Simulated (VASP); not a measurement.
# Bands of CuBiSeO along high-symmetry lines, by element

CuBiSeO, tetragonal, space group P4/nmm (No. 129); a = 3.950 Å and c = 9.068 Å. Computed with LDA and spin–orbit coupling in VASP (8 × 8 × 4 k-points). The size of the dots shows how much of each state lies on each element, as shares of the weight projected on atoms.

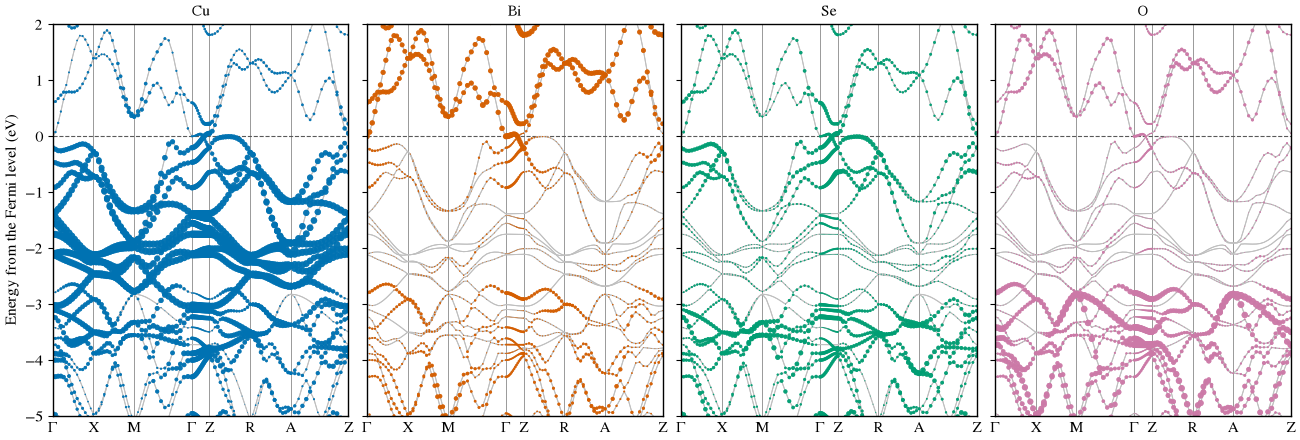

Within 0.3 eV of the Fermi level the states on these lines have 40 % of their weight on Cu, 30 % on Se, 24 % on Bi and 6 % on O.

The run (VASP, SCF and bands, LDA, spin-orbit, CuBiSeO, 8 atoms, k-mesh 8×8×4, cutoff 520 eV) took 15 min on 8 MPI ranks of AMD EPYC 7R43 (Zen 3), shared host.
